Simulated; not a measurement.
In doubt: masses and optical values from hybrid runs of this build are listed as unsure (in some of the runs), which bears on the screening that GW takes from such a start.

Two G0W0 runs on HfS2 (P-3m1).

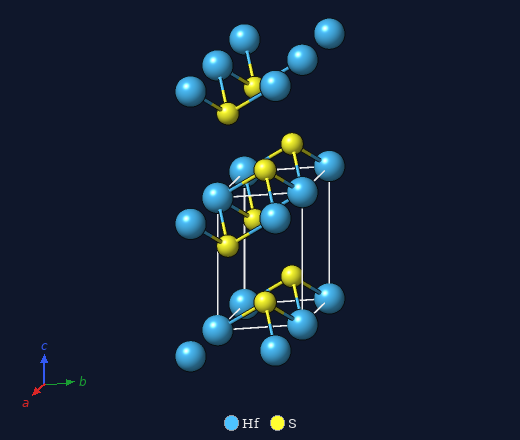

The structure (hafnium blue, sulfur yellow). Bonds to atoms that aren't drawn are left out. 2×1×2 cells are drawn. Some periodic images of atoms are drawn too.

```
Hf S
1.0
     3.63500    0.00000    0.00000
    -1.81750    3.14800    0.00000
     0.00000    0.00000    5.85000
Hf S
1 2
Cartesian
  0.0000 0.0000 0.0000
  1.8175 1.0493 4.4054
  0.0000 2.0987 1.4446
```

Geometry: measured lattice cell, ions relaxed with PBE; the structure entry is the Materials Project's. The runs that relaxed it are not among those shown. Spin-orbit coupling is left out unless a run names it.

The first (start HSE06, 6×6×4 mesh, 199 empty bands, screening to 120 eV, PAW set soft_1 files; 1 × NVIDIA H100 80GB HBM3 (shared by 6 runs) with 3 threads of AMD EPYC 7R13 (Zen 3), shared host) gave, on its mesh: starting gap 1.82 eV, G0W0 gap 2.23 eV, RPA ε∞ (mean) 6.43, 73 s.

**Question.** The second changes start from HSE06 to LDA. What does it give?

It gave: starting gap 0.83 eV, G0W0 gap 1.83 eV, RPA ε∞ (mean) 10.50, 39 s. The G0W0 gap moves by −0.40 eV, −0.99 eV from the start and +0.59 eV from the correction. Σc changes by +0.06 eV at the valence top and −0.18 eV at the conduction bottom, and Σx − Vxc between them by +0.83 eV.

Limits: not at the basis limit; no spin-orbit coupling; coarse k mesh.

[Paths, hosts, dates, memory and timing lines, banners, echoed tables and standing remarks are left out of the program output.]

[Logs are printed without paths, hosts, clocks, repeated set-up lines and the standing remarks that a program may print on its own settings, such as how far it seeks lower states.]

[Runs of the session that timed out or met a known fault of the program may be left out.]

[Cells called generated may have been cut or substituted from an entry of the Crystallography Open Database or the Materials Project.]

[Hosts, paths, dates, database ids (printed as entryN), source tags and the programs' standing remarks are cut or masked in the printed files.]
